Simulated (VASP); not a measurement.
# The (1 0 0) face of CaBr2: relaxation and electronic structure

Aim: model the (1 0 0) face of CaBr2 by a slab and find how far its highest filled level lies below the vacuum. The start is a cell from a database of measured crystal structures.

Main program and level: VASP 6.6.1; PBEsol with D3(BJ); plane waves and PAW (Br, Ca_pv).

The database entry behind the starting cell differs from later determinations by our own check (inner coordinates taken from another compound), so it need not match the best structure at ambient conditions.

### Step 1. Starting point

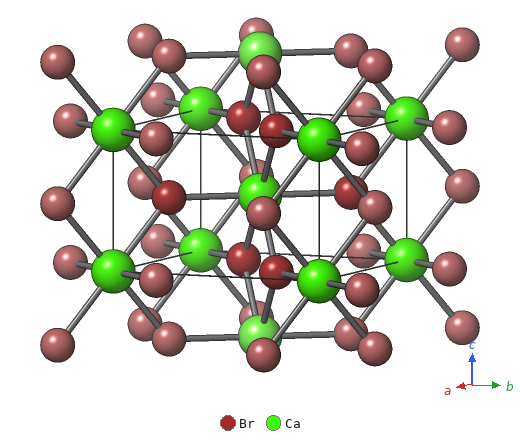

Start, viewed slightly off an axis; bromine red, calcium green. Some periodic images of atoms are drawn too.

### Step 2. The bulk reference

The surface energy counts from the bulk crystal, run with the slab's cutoff and functional on a dense mesh.

INCAR reads:

```
SYSTEM = CaBr2
PREC = Normal
ENCUT = 300
EDIFF = 1E-05
NELM = 120
ISMEAR = 0
SIGMA = 0.05
LREAL = .FALSE.
ALGO = Fast
GGA = PS
IVDW = 12
NBANDS = 28
LORBIT = 11
LWAVE = .FALSE.
LCHARG = .FALSE.
KPAR = 4
```

POSCAR reads:

```
CaBr2
1.0
    6.5840000000      0.0000000000      0.0000000000
    0.0000000000      6.8710000000      0.0000000000
    0.0000000000      0.0000000000      4.3420000000
Br Ca
4 2
Direct
    0.2250000000      0.8250000000      0.5000000000
    0.7750000000      0.1750000000      0.5000000000
    0.7250000000      0.6750000000      0.0000000000
    0.2750000000      0.3250000000      0.0000000000
    0.5000000000      0.5000000000      0.5000000000
    0.0000000000      0.0000000000      0.0000000000
```

KPOINTS reads:

```
Automatic mesh
0
Gamma
5 5 8
0 0 0
```

The projector-augmented-wave data sets are Br and Ca_pv (PBE family, release 64).

On the command line:

```console
$ mpirun -np 4 vasp_std
```

The log of the run:

```text
[banner, memory and clock lines left out]
running    4 mpi-ranks, on    1 nodes
 distrk:  each k-point on    1 cores,    4 groups
 distr:  one band on    1 cores,    1 groups

 POSCAR found type information on POSCAR BrCa
 POSCAR found :  2 types and       6 ions
|                                                                             |
|               ----> ADVICE to this user running VASP <----                  |
|                                                                             |
|     You enforced a specific xc type in the INCAR file but a different       |
|     [... a line on the potential file left out ...]
|     I HOPE YOU KNOW WHAT YOU ARE DOING!                                     |
|                                                                             |

 LDA part: xc-table for (Slater+PW92), standard interpolation
 POSCAR, INCAR and KPOINTS ok, starting setup
 FFT: planning ... GRIDC
 FFT: planning ... GRID_SOFT
 FFT: planning ... GRID
 WAVECAR not read
 entering main loop
       N       E                     dE             d eps       ncg     rms          rms(c)
DAV:   1     0.447113792305E+03    0.44711E+03   -0.11941E+04  2896   0.134E+03
DAV:   2     0.852656445234E+02   -0.36185E+03   -0.35304E+03  2620   0.422E+02
DAV:   3    -0.160962904941E+02   -0.10136E+03   -0.97234E+02  3404   0.167E+02
DAV:   4    -0.236503296102E+02   -0.75540E+01   -0.75349E+01  3116   0.531E+01
DAV:   5    -0.239632052261E+02   -0.31288E+00   -0.31273E+00  4216   0.117E+01    0.349E+00
RMM:   6    -0.237965725620E+02    0.16663E+00   -0.44809E-01  4043   0.304E+00    0.210E+00
RMM:   7    -0.238190525778E+02   -0.22480E-01   -0.43094E-01  4074   0.296E+00    0.813E-01
RMM:   8    -0.238270274739E+02   -0.79749E-02   -0.38372E-02  3888   0.169E+00    0.141E-01
RMM:   9    -0.238274728953E+02   -0.44542E-03   -0.10989E-02  4129   0.697E-01    0.557E-02
RMM:  10    -0.238278622894E+02   -0.38939E-03   -0.22492E-03  4541   0.291E-01    0.284E-02
RMM:  11    -0.238279536881E+02   -0.91399E-04   -0.71350E-04  4597   0.140E-01    0.145E-02
WARNING in EDDRMM: call to ZHEGV failed, returncode =   6  3     15
RMM:  12    -0.238279711242E+02   -0.17436E-04   -0.17910E-04  3955   0.667E-02    0.566E-03
RMM:  13    -0.238279761511E+02   -0.50269E-05   -0.64297E-05  3012   0.454E-02
   1 F= -.25171004E+02 E0= -.25171004E+02  d E =-.363189E-12
```

It took 48 s on 4 MPI ranks of AMD EPYC 7R43, shared host; peak memory 0.71 GiB; 3.1 min of CPU time.

The logs omit lines about the potential files and the build; timing stands in the text.

From OUTCAR (step 2):

```text
ion  position               nearest neighbor table
   1  0.225  0.825  0.500-   5 2.87   6 2.89   6 2.89
   2  0.775  0.175  0.500-   5 2.87   6 2.89   6 2.89
   3  0.725  0.675  0.000-   6 2.87   5 2.89   5 2.89
   4  0.275  0.325  0.000-   6 2.87   5 2.89   5 2.89
   5  0.500  0.500  0.500-   1 2.87   2 2.87   3 2.89   4 2.89   3 2.89   4 2.89
   6  0.000  0.000  0.000-   3 2.87   4 2.87   1 2.89   2 2.89   1 2.89   2 2.89

  LATTYP: Found a simple orthorhombic cell.
 ALAT       =     4.3420000000
 B/A-ratio  =     1.5163519116
 C/A-ratio  =     1.5824504836

 Subroutine GETGRP returns: Found  8 space group operations
 (whereof  4 operations were pure point group operations)

The static configuration has the point symmetry C_2h.
 The point group associated with its full space group is D_2h.

 Found     45 irreducible k-points:

   k-points           NKPTS =     45   k-points in BZ     NKDIM =     45   number of bands    NBANDS=     28

   dimension x,y,z NGX =    28 NGY =   30 NGZ =   18
   dimension x,y,z NGXF=    56 NGYF=   60 NGZF=   36

   ENCUT  =  300.0 eV  22.05 Ry    4.70 a.u.   9.30  9.70  6.13*2*pi/ulx,y,z

   NELECT =      44.0000    total number of electrons

 k-points in reciprocal lattice and weights: Automatic mesh
   0.00000000  0.00000000  0.00000000       0.005
   0.20000000  0.00000000  0.00000000       0.010
   0.40000000  0.00000000  0.00000000       0.010
   0.00000000  0.20000000  0.00000000       0.010
   0.20000000  0.20000000  0.00000000       0.020
   0.40000000  0.20000000  0.00000000       0.020
   0.00000000  0.40000000  0.00000000       0.010
   0.20000000  0.40000000  0.00000000       0.020
   0.40000000  0.40000000  0.00000000       0.020
[...]
0.20000000  0.40000000  0.50000000       0.020
   0.40000000  0.40000000  0.50000000       0.020

 average (electrostatic) potential at core
       1 -64.0904       2 -64.0904       3 -64.0904       4 -64.0904       5 -49.2358
       6 -49.2358

 E-fermi :  -0.1506

 k-point     1 :       0.0000    0.0000    0.0000
  band No.  band energies     occupation
    ...
     18      -1.5463      2.00000
     19      -0.7732      2.00000
     20      -0.5235      2.00000
     21      -0.4829      2.00000
     22      -0.3731      2.00000
     23       4.0718      0.00000
     24       4.1656      0.00000
     25       4.5829      0.00000
     26       5.0076      0.00000
     27       5.0703      0.00000
    ...

 k-point     2 :       0.2000    0.0000    0.0000
  band No.  band energies     occupation
    ...
     18      -1.4308      2.00000
     19      -0.8414      2.00000
     20      -0.7920      2.00000
     21      -0.5723      2.00000
     22      -0.3948      2.00000
     23       4.1934      0.00000
     24       4.4436      0.00000
     25       4.7440      0.00000
     26       5.0799      0.00000
     27       5.1880      0.00000
    ...

 k-point     3 :       0.4000    0.0000    0.0000
  band No.  band energies     occupation
    ...
     18      -1.4086      2.00000
     19      -1.2337      2.00000
     20      -1.0165      2.00000
     21      -0.6052      2.00000
     22      -0.4976      2.00000
     23       4.4440      0.00000
     24       4.5760      0.00000
     25       5.2045      0.00000
     26       5.3106      0.00000
     27       5.4095      0.00000
    ...

 Edisp (eV)   -1.34303

  Total      -1.79151    -1.71422    -2.09114     0.00000     0.00000     0.00000
  in kB     -14.61273   -13.98223   -17.05664     0.00000     0.00000     0.00000
  external pressure =      -15.22 kB  Pullay stress =        0.00 kB

  energy-cutoff  :      300.00
  volume of cell :      196.43
      direct lattice vectors                 reciprocal lattice vectors
     6.584000000  0.000000000  0.000000000     0.151883354  0.000000000  0.000000000
     0.000000000  6.871000000  0.000000000     0.000000000  0.145539223  0.000000000
     0.000000000  0.000000000  4.342000000     0.000000000  0.000000000  0.230308614

 POSITION                                       TOTAL-FORCE (eV/Angst)
 -----------------------------------------------------------------------------------
      1.48140      5.66858      2.17100        -0.051480      0.068640      0.000000
      5.10260      1.20242      2.17100         0.051480     -0.068640      0.000000
      4.77340      4.63792      0.00000        -0.051480     -0.068640      0.000000
      1.81060      2.23308      0.00000         0.051480      0.068640      0.000000
      3.29200      3.43550      2.17100        -0.000000      0.000000      0.000000
      0.00000      0.00000      0.00000        -0.000000      0.000000      0.000000
 -----------------------------------------------------------------------------------
    total drift:                                0.000000      0.000000      0.000000

  FREE ENERGIE OF THE ION-ELECTRON SYSTEM (eV)
  ---------------------------------------------------
  free  energy   TOTEN  =       -25.1710036250 eV

  energy  without entropy=      -25.1710036250  energy(sigma->0) =      -25.17100363

 total charge
# of ion       s       p       d       tot
------------------------------------------
    1        1.593   3.289   0.004   4.886
    2        1.593   3.289   0.004   4.886
    3        1.593   3.289   0.004   4.886
    4        1.593   3.289   0.004   4.886
    5        0.183   6.159   0.443   6.785
    6        0.183   6.159   0.443   6.785
--------------------------------------------------
tot          6.738  25.475   0.903  33.115

[... 3 further parts left out ...]
```

The gap is read on the k-mesh alone, so it is an upper bound where the band edges lie off the mesh. The PAW data sets were made with PBE, which is usual practice but a small mismatch for other functionals.

Numbers from this step:

```yaml
electronic_cycles: 13
electrons: 44
free_energy_toten: -25.17 eV
fermi_energy: -0.1506 eV
metallic: no
gap_on_the_k_mesh: 4.445 eV
least_direct_gap_on_the_k_mesh: 4.445 eV
```

Force by atom:

| atom | x (eV/Å) | y (eV/Å) | z (eV/Å) | size |
| --- | --- | --- | --- | --- |
| Br1 | -0.0515 | 0.0686 | 0.0000 | 0.0858 |
| Br2 | 0.0515 | -0.0686 | 0.0000 | 0.0858 |
| Br3 | -0.0515 | -0.0686 | 0.0000 | 0.0858 |
| Br4 | 0.0515 | 0.0686 | 0.0000 | 0.0858 |
| Ca5 | 0.0000 | 0.0000 | 0.0000 | 0.0000 |
| Ca6 | 0.0000 | 0.0000 | 0.0000 | 0.0000 |

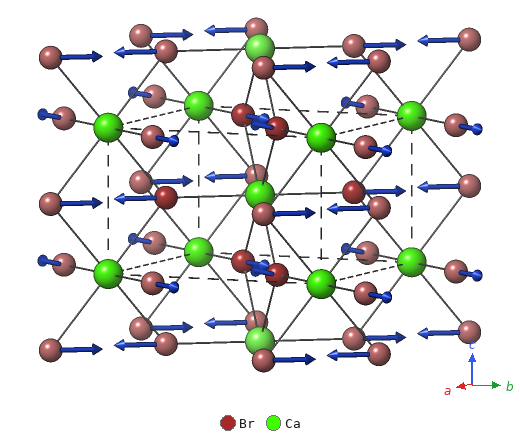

Force as arrows, the longest 0.0858 eV/Å. Some periodic images of atoms are drawn too.

Energy at zero smearing: -25.17100 eV.

### Step 3. Relaxing the slab

System of this step: CaBr2. The cell holds 12 atoms: 8 Br and 4 Ca. Its edges and angles: a = 4.342 Å, b = 6.871 Å, c = 27.839 Å, α = 90.0°, β = 90.0°, γ = 90.0°. It derives from CaBr2. the (1 0 0) slab of CaBr2, cut from the database cell. Vacuum lies along c.

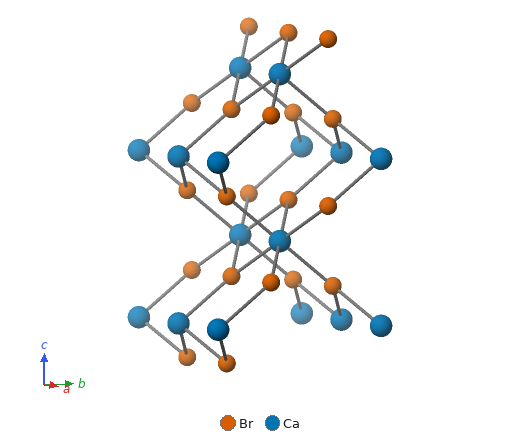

The cell of this step (bromine orange, calcium blue). 2×1×1 cells are drawn. Some periodic images of atoms are drawn too.

The free atoms relax, while those held by selective dynamics keep their cut positions.

INCAR, as its differences from that of step 2:

```diff
@@ -11,3 +11,3 @@
 IVDW = 12
-NBANDS = 28
+NBANDS = 56
 LORBIT = 11
@@ -15,2 +15,11 @@
 LCHARG = .FALSE.
-KPAR = 4
+NCORE = 4
+IBRION = 2
+NSW = 40
+ISIF = 2
+EDIFFG = -0.03
+POTIM = 0.4
+MAXMIX = 40
+IDIPOL = 3
+LDIPOL = .TRUE.
+DIPOL = 0.5 0.5 0.5
```

POSCAR reads:

```
CaBr2
1.0
    4.3420000000      0.0000000000      0.0000000000
    0.0000000000      6.8710000000      0.0000000000
    0.0000000000      0.0000000000     27.8388000000
Br Ca
8 4
Selective dynamics
Direct
    0.5000000000      0.1750000000      0.2694081600  F F F
    0.5000000000      0.8250000000      0.3758351700  F F F
    0.0000000000      0.3250000000      0.3876603900  F F F
    0.0000000000      0.6750000000      0.4940873900  F F F
    0.5000000000      0.1750000000      0.5059126100  T T T
    0.5000000000      0.8250000000      0.6123396100  T T T
    0.0000000000      0.3250000000      0.6241648300  T T T
    0.0000000000      0.6750000000      0.7305918400  T T T
    0.0000000000      0.0000000000      0.3226216600  F F F
    0.5000000000      0.5000000000      0.4408738900  F F F
    0.0000000000      0.0000000000      0.5591261100  T T T
    0.5000000000      0.5000000000      0.6773783400  T T T
```

KPOINTS reads:

```
Automatic mesh
0
Gamma
4 3 1
0 0 0
```

On the command line:

```console
$ mpirun -np 4 vasp_std
```

The log of the run:

```text
[banner, memory and clock lines left out]
running    4 mpi-ranks, on    1 nodes
[...]
[... a notice as in an earlier step ...]

 LDA part: xc-table for (Slater+PW92), standard interpolation
 POSCAR, INCAR and KPOINTS ok, starting setup
[...]
entering main loop
       N       E                     dE             d eps       ncg     rms          rms(c)
DAV:   1     0.944699435562E+03    0.94470E+03   -0.23386E+04   832   0.104E+03
DAV:   2     0.204176423816E+03   -0.74052E+03   -0.72163E+03   712   0.341E+02
DAV:   3    -0.260468929753E+02   -0.23022E+03   -0.22616E+03   984   0.164E+02
DAV:   4    -0.468818847633E+02   -0.20835E+02   -0.20801E+02   944   0.582E+01
[...]
RMM:  17    -0.466311168470E+02   -0.19538E-04   -0.16173E-05   502   0.239E-02    0.284E-03
RMM:  18    -0.466311365967E+02   -0.19750E-04   -0.12818E-05   523   0.247E-02    0.279E-03
RMM:  19    -0.466311464112E+02   -0.98146E-05   -0.20571E-05   565   0.272E-02
   1 F= -.48700417E+02 E0= -.48700417E+02  d E =-.487004E+02
[... from here on, the cycles between the ionic steps are left out ...]
   2 F= -.48725648E+02 E0= -.48725648E+02  d E =-.252305E-01
[...]
WARNING in EDDRMM: call to ZHEGV failed, returncode =   6  3     42
   4 F= -.48765357E+02 E0= -.48765357E+02  d E =-.763683E-02
[...]
WARNING in EDDRMM: call to ZHEGV failed, returncode =   6  3     36
   7 F= -.48785689E+02 E0= -.48785689E+02  d E =-.890031E-02
  10 F= -.48793608E+02 E0= -.48793608E+02  d E =-.791949E-02
[...]
WARNING in EDDRMM: call to ZHEGV failed, returncode =   6  3     31
[...]
WARNING in EDDRMM: call to ZHEGV failed, returncode =   6  3     23
  13 F= -.48796255E+02 E0= -.48796255E+02  d E =-.100769E-02
  16 F= -.48801237E+02 E0= -.48801237E+02  d E =-.682105E-03
  19 F= -.48802398E+02 E0= -.48802398E+02  d E =-.184317E-02
  22 F= -.48803008E+02 E0= -.48803008E+02  d E =-.603014E-03
  25 F= -.48804009E+02 E0= -.48804009E+02  d E =-.273880E-03
  28 F= -.48806494E+02 E0= -.48806494E+02  d E =-.275913E-02
[...]
WARNING in EDDRMM: call to ZHEGV failed, returncode =   8  4     41
[...]
WARNING in EDDRMM: call to ZHEGV failed, returncode =   8  4     40
  31 F= -.48807065E+02 E0= -.48807065E+02  d E =-.570777E-03
[...]
WARNING in EDDRMM: call to ZHEGV failed, returncode =   6  3     38
  34 F= -.48809132E+02 E0= -.48809132E+02  d E =-.263754E-02
[...]
WARNING in EDDRMM: call to ZHEGV failed, returncode =   8  4     37
  37 F= -.48813988E+02 E0= -.48813988E+02  d E =-.314632E-02
  39 F= -.48816559E+02 E0= -.48816559E+02  d E =-.257083E-02
  40 F= -.48816569E+02 E0= -.48816569E+02  d E =-.258060E-02
[...]
opt :   8.5471  next Energy=   -48.816580 (dE=-0.259E-02)
```

Elapsed: 37 min, on 4 MPI ranks; peak memory 0.59 GiB.

OUTCAR, selected parts (step 3):

```text
 Edisp (eV)   -2.11466

 dipolmoment           0.000000      0.000000      0.001664 electrons x Angstroem

 k-point     1 :       0.0000    0.0000    0.0000
  band No.  band energies     occupation
    ...
     40      -4.2048      2.00000
     41      -4.1696      2.00000
     42      -4.1384      2.00000
     43      -4.0979      2.00000
     44      -3.8685      2.00000
     45       0.4255      0.00000
     46       0.4753      0.00000
     47       0.7604      0.00000
     48       0.8420      0.00000
     49       1.0548      0.00000
    ...

 Edisp (eV)   -2.11467

  Total      -4.90324    -1.96761    -1.15362     0.00000     0.04709     0.00000
  in kB      -9.45875    -3.79568    -2.22542     0.00000     0.09084     0.00000
  external pressure =       -5.16 kB  Pullay stress =        0.00 kB

 POSITION                                       TOTAL-FORCE (eV/Angst)
 -----------------------------------------------------------------------------------
      2.17100      1.20242      7.50000         0.000000     -0.451583      0.392816
      2.17100      5.66858     10.46280         0.000000     -0.073022     -0.048035
      0.00000      2.23308     10.79200         0.000000      0.084004      0.058112
      0.00000      4.63792     13.75480         0.000000     -0.158425     -0.088858
      2.17100      1.06766     13.83465         0.000000      0.018460     -0.009499
      2.17100      5.96788     16.99177         0.000000      0.015478      0.012678
      0.00000      2.43513     16.97820         0.000000     -0.000538     -0.013213
      0.00000      4.25490     20.12618         0.000000      0.024255      0.057605
      0.00000      0.00000      8.98140         0.000000      0.568818     -0.214577
      2.17100      3.43550     12.27340         0.000000      0.025782     -0.100060
      0.00000      0.08974     15.39831         0.000000     -0.006153     -0.010801
      2.17100      3.60923     18.52827         0.000000     -0.047076     -0.036168
 -----------------------------------------------------------------------------------
    total drift:                                0.000000     -0.003552     -0.005035

  FREE ENERGIE OF THE ION-ELECTRON SYSTEM (eV)
  ---------------------------------------------------
  free  energy   TOTEN  =       -48.8165686688 eV

  energy  without entropy=      -48.8165686688  energy(sigma->0) =      -48.81656867

 vacuum level on the upper side and lower side of the slab         3.376         3.361

[... 19 further parts left out ...]
[key lines of the parts left out:]
E-fermi :  -3.5411
```

The steps of the relaxation (22 of 40):

| step | energy less that of the first step (eV) | largest force (eV/Å) |
| --- | --- | --- |
| 1 | 0.0000 | 0.6023 |
| 3 | -0.0573 | 0.3332 |
| 5 | -0.0764 | 0.2039 |
| 7 | -0.0853 | 0.1697 |
| 8 | -0.0895 | 0.1077 |
| 10 | -0.0932 | 0.0807 |
| 12 | -0.0948 | 0.0476 |
| 14 | -0.0982 | 0.0386 |
| 16 | -0.1008 | 0.0740 |
| 18 | -0.1020 | 0.0438 |
| 20 | -0.1020 | 0.0420 |
| 21 | -0.1023 | 0.0369 |
| 23 | -0.1029 | 0.0336 |
| 25 | -0.1036 | 0.0537 |
| 27 | -0.1054 | 0.0496 |
| 29 | -0.1063 | 0.1114 |
| 31 | -0.1066 | 0.1066 |
| 33 | -0.1076 | 0.1038 |
| 34 | -0.1087 | 0.0969 |
| 36 | -0.1117 | 0.0753 |
| 38 | -0.1149 | 0.0546 |
| 40 | -0.1162 | 0.0625 |

The atoms that moved most (Å):

| atom | dx | dy | dz | length |
| --- | --- | --- | --- | --- |
| Br7 | 0.000 | 0.202 | -0.398 | 0.446 |
| Br8 | 0.000 | -0.383 | -0.213 | 0.438 |
| Ca12 | 0.000 | 0.174 | -0.329 | 0.372 |
| Br6 | 0.000 | 0.299 | -0.055 | 0.304 |
| Br5 | 0.000 | -0.135 | -0.249 | 0.283 |
| Ca11 | 0.000 | 0.090 | -0.167 | 0.190 |

Final coordinates:

```cif
data_structure
_symmetry_space_group_name_H-M 'P 1'
_symmetry_Int_Tables_number 1
_cell_length_a 4.3420
_cell_length_b 6.8710
_cell_length_c 27.8388
_cell_angle_alpha 90.000
_cell_angle_beta 90.000
_cell_angle_gamma 90.000
_cell_volume 830.54
loop_
_atom_site_label
_atom_site_type_symbol
_atom_site_fract_x
_atom_site_fract_y
_atom_site_fract_z
_atom_site_occupancy
Br1 Br 0.50000 0.17500 0.26941 1
Br2 Br 0.50000 0.82500 0.37584 1
Br3 Br 0.00000 0.32500 0.38766 1
Br4 Br 0.00000 0.67500 0.49409 1
Br5 Br 0.50000 0.15539 0.49696 1
Br6 Br 0.50000 0.86856 0.61036 1
Br7 Br 0.00000 0.35441 0.60988 1
Br8 Br 0.00000 0.61925 0.72295 1
Ca9 Ca 0.00000 0.00000 0.32262 1
Ca10 Ca 0.50000 0.50000 0.44087 1
Ca11 Ca 0.00000 0.01306 0.55312 1
Ca12 Ca 0.50000 0.52529 0.66556 1
```

The run used up its steps with a largest force of 0.06 eV/Å at its last finished step, so it is continued.

(Continued in part 2 of 3.)

[Lines on the potential files, build, host, timing and source positions are cut from VASP's logs without a mark.]

[Logs are printed without paths, hosts, clocks, repeated set-up lines and the standing remarks that a program may print on its own settings, such as how far it seeks lower states.]

[Hosts, paths, dates, database ids (printed as entryN), source tags and the programs' standing remarks are cut or masked in the printed files.]

[Runs that stopped without an error message from VASP are left out.]

[In band tables of VASP the shares of atoms and orbitals are scaled to a sum of 1 inside the atoms' spheres.]
